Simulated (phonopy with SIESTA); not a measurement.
# How the atoms of SiS₂ vibrate

SiS₂ in the orthorhombic space group Ibam, with a = 5.564 Å, b = 9.545 Å and c = 5.552 Å. Drawn are two of the zone-centre modes. The arrows give direction and relative size of each atom's displacement. Modes computed with PBE in SIESTA and phonopy from the forces in 1 × 1 × 1 supercells with displaced atoms (6 × 6 × 6 k-points for the unit cell).

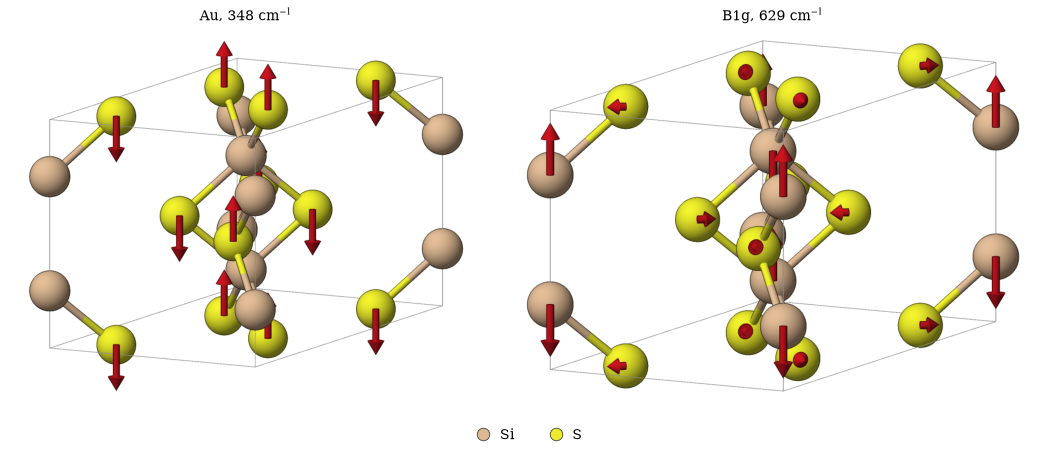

- The Au mode at 348 cm⁻¹: only S atoms move.
- The B1g mode at 629 cm⁻¹: Si has 77 % of the kinetic energy.

Measured cost: 2.6 min on 4 threads of Arm Neoverse V1, shared host (SIESTA, forces on displaced supercells, PBE, SiS2, 6 atoms, k-mesh 6×6×6, basis DZP, supercell 1×1×1).
